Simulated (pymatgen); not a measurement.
# Site occupancy in a powder pattern: La for Pr in PrAlH₆

PrAlH₆, trigonal, space group R3̄m (No. 166), with a = 6.466 Å and c = 6.229 Å (computed by DFT). Kinematic patterns for neutrons of 2.41 Å, with 40 % of the Pr atoms replaced at random by La. Each pattern is scaled to its strongest line.

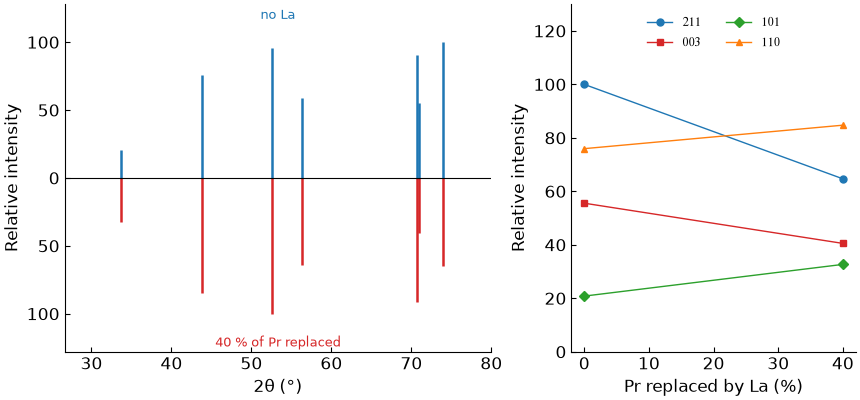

(211) at 73.93° changes most, from 100 % of the strongest line to 65 %. The cell was kept fixed, so the lines stay where they are; in a real solid solution the lattice constants would change too and shift them. The structure is taken as given: this run doesn't tell whether it is the form that the compound takes at room conditions.

Run times and hardware (pymatgen, neutron powder pattern, PrAlH6): 2 runs, 2.2 to 2.6 s each, on 1 thread of Intel Xeon 6975P-C (Granite Rapids), shared host.
